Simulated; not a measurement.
# Structure of RbCl

RbCl (space group Fm3̄m, No. 225), a = 6.698 Å. This is the relaxed structure, by PBE.

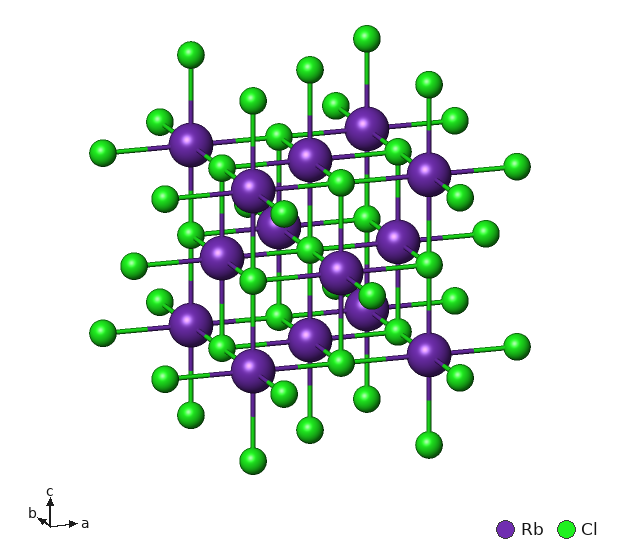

Atoms beyond the cell are drawn where they complete the neighbours of those inside.

## Exercises

1. By how many Cl atoms is Rb surrounded, and in which shape?
2. And seen from Cl: to which atoms is it bound?
3. Which formula do these two numbers give?

## Answers

1. Six Cl, at the corners of a regular octahedron, 3.35 Å away.
2. To six Rb.
3. Each Rb has 6 bonds to Cl and each Cl has 6 to Rb, so there is 6/6 = 1 Cl for each Rb: RbCl.

Measured cost: 1.6 s on 4 threads of Arm Neoverse V1, shared host (cell relaxation, PBE, RbCl, 2 atoms, k-mesh 7×7×7, cutoff 420 eV).
